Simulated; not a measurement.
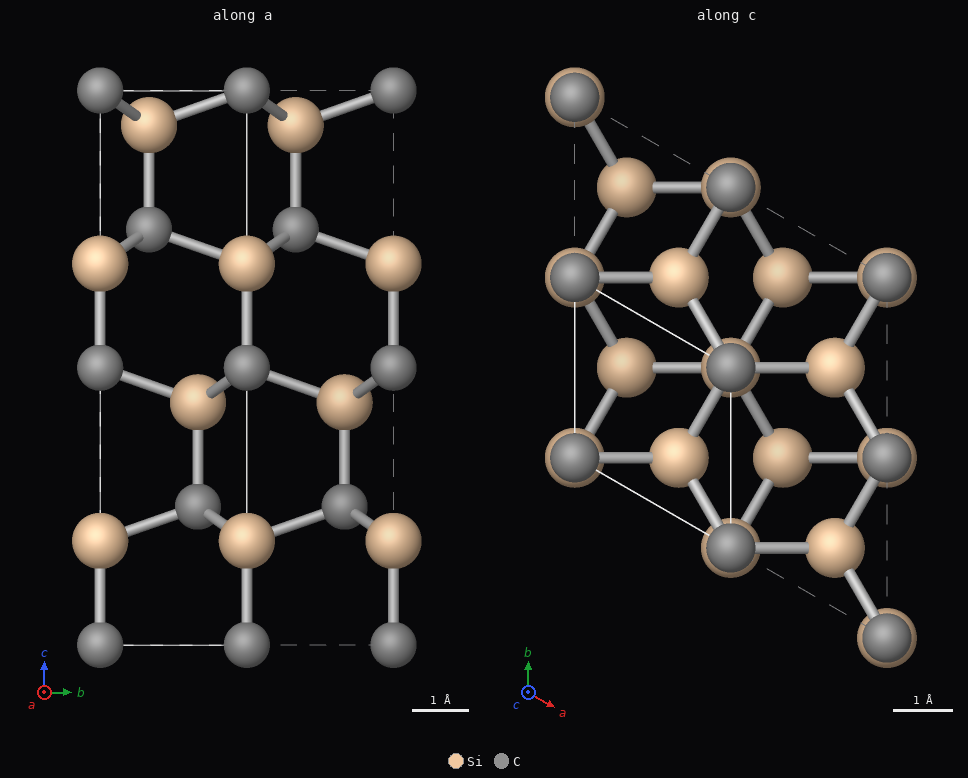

Ball-and-stick representation of a periodic structure, projected along the a axis and along the c axis. A block of 2×2×1 cells is shown, with one conventional unit cell in solid outline.

SiC, space group P6_3mc (No. 186), a = 3.06 Å, b = 3.06 Å, c = 10.01 Å, α = 90.00°, β = 90.00°, γ = 120.00°.

The numbers come from an electronic-structure code, DFT LDA, scalar-relativistic, plane waves, PAW, using an energy cutoff of 420 eV, k-points on a 12×12×4 grid, Gaussian smearing of 0.01 eV, no spin polarisation.

Predict the gap.

Answer. A semiconductor at this level, with a gap of 2.18 eV.

Would the cell expand or shrink if it could?

Answer. The computed pressure is 0.0 GPa, close to zero.

It derives from a structure listed in the Materials Project. Earlier steps of the study may have refined or changed the cell and positions. It was run through an electronic-structure code as a DFT input.

The run behind this (8 atoms in its input) took 3.1 s (wall time) on 4 threads of Intel Xeon Platinum 8488C (Sapphire Rapids), with a peak memory of 0.45 GiB. The host was shared, so the time is rough. The program was a development build.
